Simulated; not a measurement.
# Structure of ScCuO₂

ScCuO₂, hexagonal, space group P6₃/mmc (No. 194), a = 3.203 Å and c = 11.284 Å. Cell and atoms were relaxed with PBEsol.

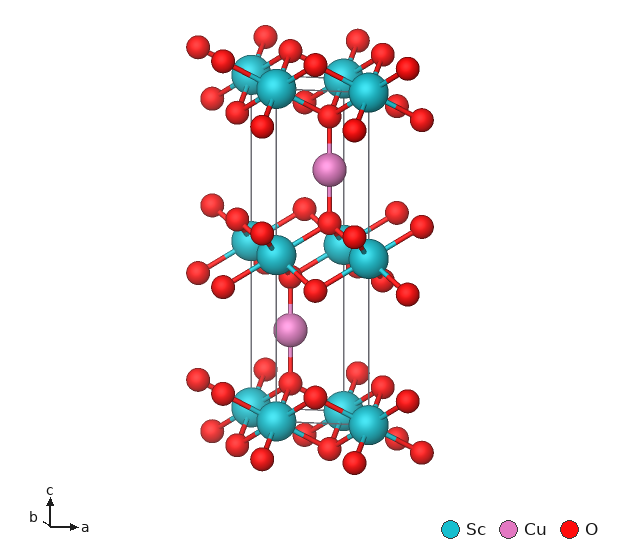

The frame is the conventional cell. Atoms beyond the cell are drawn where they complete the neighbours of those inside.

Around each Sc lie six O, at the corners of a distorted octahedron, 2.11 Å away. Each Cu has two O neighbours, 1.81 Å away, in a straight line. The ScO₆ octahedra share edges with one another. Each O is bound to one Cu and three Sc. The bonds link all atoms into one three-dimensional net.

The conventional cell holds 2 formula units in 100.2 Å³, which makes a density of 4.65 g/cm³. Whether ScCuO₂ takes this structure at room conditions isn't tested here.

The run (cell relaxation, PBEsol, ScCuO2, 8 atoms, k-mesh 10×10×3, cutoff 420 eV) took 43 s on 1 thread of Arm Neoverse V2, shared host.
